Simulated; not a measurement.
# Run report: Si$_{5}$H$_{13}$Cl, nudged elastic band

Si$_{5}$H$_{13}$Cl, computed with RKS r2SCAN-D4/STO-3G.

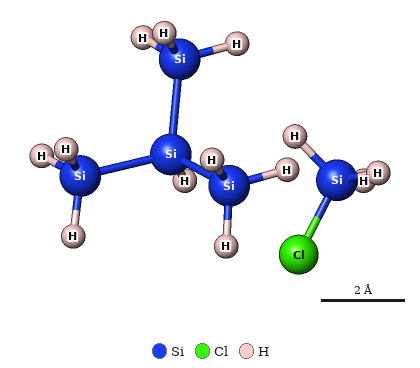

**Figure 1.** The starting structure (ball-and-stick view, seen at a tilt). Bond lengths as drawn: Cl–Si 2.06 Å, H–Si 1.48 to 1.49 Å and Si–Si 2.34 Å.

Summary:

```tsv
quantity	value
outcome	converged
highest image above the start	2.810 eV
highest image above the end	1.667 eV
dipole moment (one image of the band)	3.98 D
hardware	4 CPU threads, shared host
wall time	4 min (CPU time 15 min)
peak memory	1.2 GiB
```

The input:
```yaml
crystal:
  periodic: [false, false, false]
  atoms:
    - {symbol: Si, position_ang: [-0.820426, 2.891746, 1.904067]}
    - {symbol: Cl, position_ang: [-2.592335, 2.048757, 1.291139]}
    - {symbol: H, position_ang: [-0.827005, -0.747081, 1.163278]}
    - {symbol: Si, position_ang: [-0.038336, -0.923420, -0.089243]}
    - {symbol: Si, position_ang: [-0.584403, 0.735800, -1.642653]}
    - {symbol: Si, position_ang: [2.243002, -0.790562, 0.401439]}
    - {symbol: Si, position_ang: [-0.507480, -3.020278, -1.009418]}
    - {symbol: H, position_ang: [0.241393, 1.862848, 1.822497]}
    - {symbol: H, position_ang: [-0.508837, 4.032256, 1.013751]}
    - {symbol: H, position_ang: [-0.988175, 3.352031, 3.301279]}
    - {symbol: H, position_ang: [-0.217781, 2.087908, -1.139833]}
    - {symbol: H, position_ang: [-2.033096, 0.717415, -1.972478]}
    - {symbol: H, position_ang: [0.193009, 0.481835, -2.886697]}
    - {symbol: H, position_ang: [2.589871, 0.544521, 0.960510]}
    - {symbol: H, position_ang: [2.635973, -1.833677, 1.387035]}
    - {symbol: H, position_ang: [3.027695, -0.996704, -0.845899]}
    - {symbol: H, position_ang: [-1.951175, -3.137146, -1.349242]}
    - {symbol: H, position_ang: [-0.151285, -4.106153, -0.056474]}
    - {symbol: H, position_ang: [0.289391, -3.200097, -2.253059]}
basis:
  gaussian: {orbitals: STO-3G}
hamiltonian: {xc: r2scan, dispersion: d4}
neb:
  images: 3
  climbing: true
  max_iterations: 60
  initial_path: idpp
  f_tol: 0.1
  final_atoms:
    - {symbol: Si, position_ang: [-0.304539, 1.701139, 1.348064]}
    - {symbol: Cl, position_ang: [-3.486965, -0.407690, 2.530691]}
    - {symbol: H, position_ang: [-3.283190, -1.024743, 1.424185]}
    - {symbol: Si, position_ang: [0.380610, 0.097107, -0.208937]}
    - {symbol: Si, position_ang: [0.108510, 0.934692, -2.373023]}
    - {symbol: Si, position_ang: [2.634500, -0.414264, 0.136636]}
    - {symbol: Si, position_ang: [-0.847497, -1.878233, -0.020062]}
    - {symbol: H, position_ang: [0.604247, 2.875191, 1.240414]}
    - {symbol: H, position_ang: [-1.694067, 2.143421, 1.063600]}
    - {symbol: H, position_ang: [-0.226659, 1.156871, 2.728358]}
    - {symbol: H, position_ang: [0.887096, 2.191372, -2.538843]}
    - {symbol: H, position_ang: [-1.327337, 1.223629, -2.634982]}
    - {symbol: H, position_ang: [0.584968, -0.059171, -3.372571]}
    - {symbol: H, position_ang: [3.465845, 0.808530, -0.025767]}
    - {symbol: H, position_ang: [2.837012, -0.952820, 1.508477]}
    - {symbol: H, position_ang: [3.085522, -1.434498, -0.847979]}
    - {symbol: H, position_ang: [-2.300099, -1.612698, -0.253761]}
    - {symbol: H, position_ang: [-0.708053, -2.477708, 1.333577]}
    - {symbol: H, position_ang: [-0.409902, -2.870126, -1.038074]}
```

Command:
```bash
dft run in.yaml --threads 4 --pin off --events-out ev --progress --plain --max-ram 66560MiB --backend cpu
```

Output:
```
Functional definition: r2SCAN
  name "r2SCAN"
  cite "Furness, Kaplan, Ning, Perdew & Sun, J. Phys. Chem. Lett. 11, 8208 (2020) doi:10.1021/acs.jpclett.0c02405"
  cite "Furness, Kaplan, Ning, Perdew & Sun, J. Phys. Chem. Lett. 11, 9248 (2020) doi:10.1021/acs.jpclett.0c03077"
  parent r2scan
  parameter k0 = 0.174
  parameter k1 = 0.065
  parameter a1 = 4.9479
  exchange = r2scan_x(k0 = k0, k1 = k1, a1 = a1)
  correlation = r2scan_c
855 factors; integrals over basis functions are off by at most 1.3e-5 eV
mean field evaluation 1: about -51524.4079 eV, gradient 3.2e1 eV
mean field evaluation 2: about -51525.2601 eV, gradient 2.6e1 eV
mean field evaluation 4: about -51527.9647 eV, gradient 6.1e-1 eV
mean field evaluation 8: about -51527.8893 eV, gradient 3.5e-3 eV
mean field -51527.88928457 eV, -1893.6150043503 hartree, gradient 8.6e-6 eV, S^2 0.000000; 0 other end points of the search recorded, 0 dependent functions left out
the calculation of the forces begins
reference -51527.88929512 eV, -1893.6150047377 hartree; 50, 50 occupied and 17, 17 virtual orbitals, 855 factors
863 factors; integrals over basis functions are off by at most 3.2e-5 eV
mean field evaluation 16: about -51526.9609 eV, gradient 1.9e0 eV
mean field -51526.74070358 eV, -1893.5727947773 hartree, gradient 3.2e-5 eV, S^2 0.000000; 0 other end points of the search recorded, 0 dependent functions left out
[... from here on the field's lines of each further geometry are left out, up to the last ...]
WARN: NEB end point (image 0): max|allowed force component| = 1.636e0 eV/Å (the criterion of neb.relax_end_points is 2.000e-2). That is over neb.f_tol: it is no minimum, so the barrier can be far off. Relax it first
WARN: NEB end point (image 4): max|allowed force component| = 2.150e0 eV/Å (the criterion of neb.relax_end_points is 2.000e-2). That is over neb.f_tol: it is no minimum, so the barrier can be far off. Relax it first
NEB iter   1: max|band force component| = 3.918e0 eV/Å  barrier→ = 8.2647 eV  barrier← = 7.1219 eV  Δτ_max = 0.2000 Å  (120 SCF iters)
NEB iter   2: max|band force component| = 3.321e0 eV/Å  barrier→ = 6.7593 eV  barrier← = 5.6165 eV  Δτ_max = 0.2000 Å  (78 SCF iters)
NEB iter   3: max|band force component| = 3.666e0 eV/Å  barrier→ = 5.1958 eV  barrier← = 4.0529 eV  Δτ_max = 0.1012 Å  (72 SCF iters)
NEB iter   4: max|band force component| = 3.407e0 eV/Å  barrier→ = 4.3716 eV  barrier← = 3.2288 eV  Δτ_max = 0.2000 Å  (67 SCF iters)
NEB iter   5: max|band force component| = 1.643e0 eV/Å  barrier→ = 3.3696 eV  barrier← = 2.2268 eV  Δτ_max = 0.2000 Å  (63 SCF iters)
NEB iter   6: max|band force component| = 1.275e0 eV/Å  barrier→ = 2.7292 eV  barrier← = 1.5863 eV  Δτ_max = 0.2000 Å  (65 SCF iters)
NEB iter   7: max|band force component| = 1.985e0 eV/Å  barrier→ = 2.3197 eV  barrier← = 1.1768 eV  Δτ_max = 0.1009 Å  (63 SCF iters)
NEB iter   8: max|band force component| = 4.352e-1 eV/Å  barrier→ = 1.9929 eV  barrier← = 0.8501 eV  CI = image 2  Δτ_max = 0.2000 Å  (64 SCF iters)
NEB iter   9: max|band force component| = 4.010e-1 eV/Å  barrier→ = 1.8716 eV  barrier← = 0.7288 eV  CI = image 2  Δτ_max = 0.2000 Å  (60 SCF iters)
NEB iter  10: max|band force component| = 3.371e-1 eV/Å  barrier→ = 1.7373 eV  barrier← = 0.5945 eV  CI = image 2  Δτ_max = 0.2000 Å  (61 SCF iters)
NEB iter  11: max|band force component| = 5.756e-1 eV/Å  barrier→ = 1.7112 eV  barrier← = 0.5684 eV  CI = image 2  Δτ_max = 0.1009 Å  (65 SCF iters)
NEB iter  12: max|band force component| = 7.781e-1 eV/Å  barrier→ = 1.7727 eV  barrier← = 0.6299 eV  CI = image 2  Δτ_max = 0.1997 Å  (63 SCF iters)
NEB iter  13: max|band force component| = 1.258e0 eV/Å  barrier→ = 1.8812 eV  barrier← = 0.7384 eV  CI = image 2  Δτ_max = 0.1992 Å  (67 SCF iters)
NEB iter  14: max|band force component| = 1.422e0 eV/Å  barrier→ = 1.9977 eV  barrier← = 0.8549 eV  CI = image 2  Δτ_max = 0.2000 Å  (67 SCF iters)
NEB iter  15: max|band force component| = 1.636e0 eV/Å  barrier→ = 2.0559 eV  barrier← = 0.9130 eV  CI = image 2  Δτ_max = 0.1993 Å  (66 SCF iters)
NEB iter  16: max|band force component| = 1.713e0 eV/Å  barrier→ = 2.1290 eV  barrier← = 0.9862 eV  CI = image 2  Δτ_max = 0.2000 Å  (65 SCF iters)
NEB iter  17: max|band force component| = 1.830e0 eV/Å  barrier→ = 2.1850 eV  barrier← = 1.0421 eV  CI = image 2  Δτ_max = 0.2000 Å  (65 SCF iters)
NEB iter  18: max|band force component| = 1.920e0 eV/Å  barrier→ = 2.2921 eV  barrier← = 1.1493 eV  CI = image 2  Δτ_max = 0.2000 Å  (65 SCF iters)
NEB iter  19: max|band force component| = 1.855e0 eV/Å  barrier→ = 2.5050 eV  barrier← = 1.3621 eV  CI = image 2  Δτ_max = 0.2000 Å  (65 SCF iters)
NEB iter  20: max|band force component| = 1.547e0 eV/Å  barrier→ = 2.9547 eV  barrier← = 1.8119 eV  CI = image 2  Δτ_max = 0.1994 Å  (64 SCF iters)
NEB iter  21: max|band force component| = 9.248e-1 eV/Å  barrier→ = 2.9677 eV  barrier← = 1.8249 eV  CI = image 2  Δτ_max = 0.0265 Å  (67 SCF iters)
NEB iter  22: max|band force component| = 8.037e-1 eV/Å  barrier→ = 2.9776 eV  barrier← = 1.8347 eV  CI = image 2  Δτ_max = 0.0132 Å  (52 SCF iters)
NEB iter  23: max|band force component| = 7.710e-1 eV/Å  barrier→ = 2.9695 eV  barrier← = 1.8267 eV  CI = image 2  Δτ_max = 0.0264 Å  (56 SCF iters)
NEB iter  24: max|band force component| = 7.107e-1 eV/Å  barrier→ = 2.9499 eV  barrier← = 1.8071 eV  CI = image 2  Δτ_max = 0.0528 Å  (58 SCF iters)
NEB iter  25: max|band force component| = 6.063e-1 eV/Å  barrier→ = 2.9177 eV  barrier← = 1.7748 eV  CI = image 2  Δτ_max = 0.1054 Å  (58 SCF iters)
NEB iter  26: max|band force component| = 4.263e-1 eV/Å  barrier→ = 2.8727 eV  barrier← = 1.7299 eV  CI = image 2  Δτ_max = 0.1998 Å  (61 SCF iters)
NEB iter  27: max|band force component| = 1.713e-1 eV/Å  barrier→ = 2.8318 eV  barrier← = 1.6890 eV  CI = image 2  Δτ_max = 0.1428 Å  (64 SCF iters)
NEB iter  28: max|band force component| = 3.308e-1 eV/Å  barrier→ = 2.8254 eV  barrier← = 1.6826 eV  CI = image 2  Δτ_max = 0.0715 Å  (61 SCF iters)
NEB iter  29: max|band force component| = 1.646e-1 eV/Å  barrier→ = 2.8122 eV  barrier← = 1.6694 eV  CI = image 2  Δτ_max = 0.0717 Å  (63 SCF iters)
NEB iter  30: max|band force component| = 1.119e-1 eV/Å  barrier→ = 2.8139 eV  barrier← = 1.6711 eV  CI = image 2  Δτ_max = 0.0715 Å  (64 SCF iters)
the calculation of the forces begins
reference -51525.30514200 eV, -1893.5200388625 hartree; 50, 50 occupied and 17, 17 virtual orbitals, 860 factors
these checks for a lower state are left out or cut short: stability, starts, cluster_reference, orbital_swaps, neighbouring_geometries, increment
864 factors; integrals over basis functions are off by at most 2.3e-5 eV
mean field -51525.21399418 eV, -1893.5166892418 hartree, gradient 1.1e-6 eV, S^2 0.000000; 0 other end points of the search recorded, 0 dependent functions left out
the calculation of the forces begins
reference -51525.21400380 eV, -1893.5166895953 hartree; 50, 50 occupied and 17, 17 virtual orbitals, 864 factors
NEB iter  31: max|band force component| = 9.820e-2 eV/Å  barrier→ = 2.8103 eV  barrier← = 1.6674 eV  CI = image 2  CI's point: of a kind that is not told: the force calls were inconclusive, a negative curvature could not be distinguished from the path's own, the only one lies far off the path, or fixed occupations may fill a level only in part  Δτ_max = 0.0000 Å  (743 SCF iters)
```

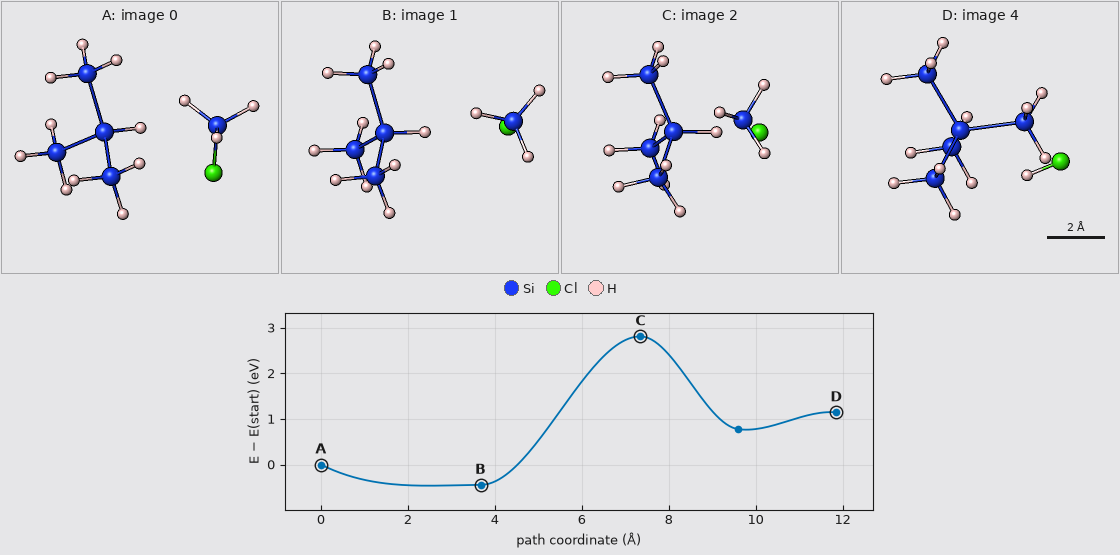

**Figure 2.** Images of the last band (counted from 0; ball-and-stick, seen at a tilt) above the energy along the path; the line is a cubic interpolation that uses the forces. The highest image is number 2, 2.810 eV above the start and 1.667 eV above the end (the climbing image); the end lies 1.143 eV above the start. The path is 11.86 Å long. The band converged in 31 iterations. The end points carry forces over 0.1 eV/Å, so they aren't fully relaxed minima and the barriers are approximate.

```
WARN: NEB end point (image 4): the path dips 0.368263 eV below it before the top, so the barrier from the dip is that much higher. The path crosses a lower well, or the end point is a saddle point, which neb.relax_end_points tests for
Total energy: -51525.23743391 eV, -1893.5175506358 hartree
Atom 0 at    -0.637240     1.636586     1.594764 Å, force     0.081364     0.009925     0.007098 eV/Å
Atom 1 at    -2.379714    -0.069878     2.192781 Å, force    -0.093965    -0.017056     0.019099 eV/Å
Atom 2 at    -1.149373    -0.090156     0.996912 Å, force     0.097545     0.008788    -0.036846 eV/Å
Atom 3 at     0.025304    -0.229888    -0.169642 Å, force    -0.008122    -0.012620     0.038711 eV/Å
Atom 4 at    -0.095417     1.107388    -1.983002 Å, force    -0.009425    -0.000926    -0.015230 eV/Å
Atom 5 at     2.141840    -0.575887     0.533213 Å, force    -0.006064    -0.000854     0.002189 eV/Å
Atom 6 at    -0.856331    -2.250298    -0.703047 Å, force    -0.016638    -0.003204    -0.010855 eV/Å
Atom 7 at     0.550390     2.202751     0.962592 Å, force    -0.028619     0.028009     0.009979 eV/Å
Atom 8 at    -1.706138     2.530138     1.207477 Å, force    -0.020207    -0.011110     0.001557 eV/Å
Atom 9 at    -0.275758     1.608411     2.996877 Å, force     0.000523    -0.006521    -0.018842 eV/Å
Atom 10 at     0.675492     2.316344    -1.795591 Å, force    -0.001320     0.000628     0.001427 eV/Å
Atom 11 at    -1.466185     1.482313    -2.251598 Å, force     0.000418     0.000293    -0.000445 eV/Å
Atom 12 at     0.419395     0.421362    -3.147774 Å, force     0.002099    -0.002104     0.004375 eV/Å
Atom 13 at     2.777900     0.659366     0.934024 Å, force     0.000662     0.001633    -0.003444 eV/Å
Atom 14 at     2.162012    -1.482518     1.659813 Å, force     0.001438     0.003332     0.000803 eV/Å
Atom 15 at     2.929098    -1.162332    -0.529107 Å, force    -0.000482    -0.001713    -0.000927 eV/Å
Atom 16 at    -2.215980    -2.119745    -1.176440 Å, force     0.003165     0.008097     0.002147 eV/Å
Atom 17 at    -0.836571    -3.139522     0.436306 Å, force     0.003216     0.003643     0.000427 eV/Å
Atom 18 at    -0.062723    -2.844437    -1.758558 Å, force    -0.005589    -0.008240    -0.001224 eV/Å
Dipole moment:     0.636403     0.178903    -0.500533 e Å
```

The last band as extended XYZ (Å, eV, eV/Å):
```
19
Properties=species:S:1:pos:R:3:forces:R:3 image=0 energy=-51528.04769
Si   -0.8204    2.8917    1.9041    1.6363   0.8069   0.6185
Cl   -2.5923    2.0488    1.2911   -0.9517  -0.4592  -0.3334
H    -0.8270   -0.7471    1.1633    0.5038  -0.0960  -0.7931
Si   -0.0383   -0.9234   -0.0892    0.2653  -0.1026  -0.4286
Si   -0.5844    0.7358   -1.6427    0.1342  -0.3495   0.3035
Si    2.2430   -0.7906    0.4014   -0.4813  -0.0348  -0.0666
Si   -0.5075   -3.0203   -1.0094    0.0711   0.4366   0.2236
H     0.2414    1.8628    1.8225   -0.5975   0.5559   0.0394
H    -0.5088    4.0323    1.0138   -0.1798  -0.6101   0.4787
H    -0.9882    3.3520    3.3013    0.0858  -0.2499  -0.7578
H    -0.2178    2.0879   -1.1398   -0.2646  -0.8661  -0.3950
H    -2.0331    0.7174   -1.9725    0.9404   0.0737   0.1460
H     0.1930    0.4818   -2.8867   -0.5628   0.2549   0.7762
H     2.5899    0.5445    0.9605   -0.1403  -0.8924  -0.3586
H     2.6360   -1.8337    1.3870   -0.1686   0.7102  -0.6430
H     3.0277   -0.9967   -0.8459   -0.4312   0.1495   0.8743
H    -1.9512   -3.1371   -1.3492    0.9555  -0.0040   0.1896
H    -0.1513   -4.1062   -0.0565   -0.2537   0.6484  -0.6805
H     0.2894   -3.2001   -2.2531   -0.5609   0.0285   0.8068
19
Properties=species:S:1:pos:R:3:forces:R:3 image=1 energy=-51528.49500
Si   -1.1783    2.7209    2.5124   -0.0043   0.0129   0.0080
Cl   -2.2098    0.9308    2.9093   -0.0016  -0.0012   0.0049
H    -0.6790   -0.1957    0.6043    0.0131   0.0071  -0.0025
Si    0.1255   -0.7263   -0.4788   -0.0030   0.0068  -0.0027
Si   -0.0544    0.7080   -2.2067   -0.0111  -0.0104   0.0056
Si    2.2533   -0.8354    0.2524   -0.0079  -0.0076   0.0110
Si   -0.6952   -2.7604   -0.9882    0.0146  -0.0017  -0.0127
H    -0.0740    2.4133    1.6297    0.0004  -0.0057   0.0018
H    -2.1056    3.6356    1.8825    0.0021   0.0000  -0.0001
H    -0.7042    3.2465    3.7744    0.0012   0.0019  -0.0055
H     0.4681    2.0119   -1.8594   -0.0035   0.0022  -0.0011
H    -1.4326    0.8847   -2.6091    0.0017   0.0019  -0.0040
H     0.6807    0.2424   -3.3620    0.0015   0.0000  -0.0003
H     2.7387    0.4709    0.6415    0.0007   0.0001   0.0006
H     2.3783   -1.7073    1.3997    0.0026  -0.0018   0.0014
H     3.1404   -1.3368   -0.7742   -0.0033   0.0002  -0.0024
H    -2.0716   -2.6780   -1.4251    0.0004  -0.0006  -0.0008
H    -0.6442   -3.6490    0.1519    0.0008  -0.0007  -0.0019
H     0.0638   -3.3761   -2.0548   -0.0044  -0.0034   0.0007
19
Properties=species:S:1:pos:R:3:forces:R:3 image=2 energy=-51525.23742
Si   -0.6372    1.6366    1.5948    0.0814   0.0099   0.0071
Cl   -2.3797   -0.0699    2.1928   -0.0940  -0.0171   0.0191
H    -1.1494   -0.0902    0.9969    0.0975   0.0088  -0.0368
Si    0.0253   -0.2299   -0.1696   -0.0081  -0.0126   0.0387
Si   -0.0954    1.1074   -1.9830   -0.0094  -0.0009  -0.0152
Si    2.1418   -0.5759    0.5332   -0.0061  -0.0009   0.0022
Si   -0.8563   -2.2503   -0.7030   -0.0166  -0.0032  -0.0109
H     0.5504    2.2028    0.9626   -0.0286   0.0280   0.0100
H    -1.7061    2.5301    1.2075   -0.0202  -0.0111   0.0016
H    -0.2758    1.6084    2.9969    0.0005  -0.0065  -0.0188
H     0.6755    2.3163   -1.7956   -0.0013   0.0006   0.0014
H    -1.4662    1.4823   -2.2516    0.0004   0.0003  -0.0004
H     0.4194    0.4214   -3.1478    0.0021  -0.0021   0.0044
H     2.7779    0.6594    0.9340    0.0007   0.0016  -0.0034
H     2.1620   -1.4825    1.6598    0.0014   0.0033   0.0008
H     2.9291   -1.1623   -0.5291   -0.0005  -0.0017  -0.0009
H    -2.2160   -2.1197   -1.1764    0.0032   0.0081   0.0021
H    -0.8366   -3.1395    0.4363    0.0032   0.0036   0.0004
H    -0.0627   -2.8444   -1.7586   -0.0056  -0.0082  -0.0012
19
Properties=species:S:1:pos:R:3:forces:R:3 image=3 energy=-51527.27311
Si   -0.4490    1.5721    1.3149    0.0126  -0.0139  -0.0272
Cl   -3.0527   -0.7856    2.4302   -0.0234  -0.0340  -0.0013
H    -1.9949   -0.3967    1.6932   -0.0837  -0.0361   0.0563
Si    0.2169    0.0270   -0.2002    0.0254   0.0151   0.0119
Si    0.2441    1.1322   -2.1646    0.0202   0.0015  -0.0099
Si    2.2948   -0.5829    0.4295    0.0112   0.0046  -0.0265
Si   -0.9636   -1.8756   -0.5183   -0.0105   0.0260   0.0239
H     0.4522    2.6944    1.1748   -0.0059   0.0302   0.0167
H    -1.7901    2.0670    1.0909   -0.0090  -0.0268  -0.0025
H    -0.3565    1.1248    2.6883   -0.0131  -0.0307  -0.0140
H     1.0590    2.3239   -2.0788    0.0163   0.0003  -0.0219
H    -1.0951    1.5453   -2.5256    0.0143  -0.0044  -0.0115
H     0.7564    0.3106   -3.2382    0.0145  -0.0020  -0.0167
H     3.0726    0.5638    0.8441    0.0215   0.0005  -0.0160
H     2.2325   -1.4966    1.5499    0.0123   0.0064  -0.0066
H     3.0065   -1.2462   -0.6402    0.0156  -0.0067  -0.0061
H    -2.3299   -1.6328   -0.9258   -0.0036   0.0308   0.0204
H    -0.9850   -2.7230    0.6535   -0.0017   0.0234   0.0209
H    -0.3181   -2.6216   -1.5774   -0.0131   0.0158   0.0100
19
Properties=species:S:1:pos:R:3:forces:R:3 image=4 energy=-51526.90485
Si   -0.4715    1.4521    1.5726    0.2745  -0.2432  -0.4097
Cl   -3.6713   -0.8803    2.1156   -0.6134   0.7566   2.1321
H    -3.3557   -1.3043    0.9464    0.6039  -0.7724  -2.1501
Si    0.3934    0.1370   -0.1563    0.0970  -0.0106  -0.0548
Si    0.2762    1.3117   -2.1725    0.0203  -0.2302   0.4138
Si    2.6259   -0.3821    0.2990   -0.4580   0.1231  -0.0909
Si   -0.7812   -1.8651   -0.3969    0.1520   0.4017  -0.0032
H     0.4044    2.6446    1.7359   -0.6476  -0.7448  -0.0179
H    -1.8460    1.9091    1.2422    0.8604  -0.2472   0.2891
H    -0.4917    0.6911    2.8486   -0.0275   0.5550  -0.7640
H     1.0246    2.5928   -2.0645   -0.5093  -0.8089  -0.1644
H    -1.1414    1.6129   -2.5096    0.9475  -0.1506   0.1343
H     0.8667    0.5036   -3.2734   -0.4046   0.5951   0.6524
H     3.4277    0.8660    0.4095   -0.4323  -0.8646  -0.0530
H     2.7304   -1.1338    1.5785    0.0285   0.4806  -0.8382
H     3.1907   -1.2192   -0.7937   -0.2815   0.5405   0.7549
H    -2.2170   -1.5919   -0.7115    0.8824  -0.2641   0.2585
H    -0.7361   -2.6750    0.8493   -0.0840   0.4437  -0.8363
H    -0.2279   -2.6690   -1.5191   -0.4083   0.4403   0.7474
```

Hardware used: 4 threads of AMD EPYC 7R13. The machine was shared with other jobs. The program was a development build.
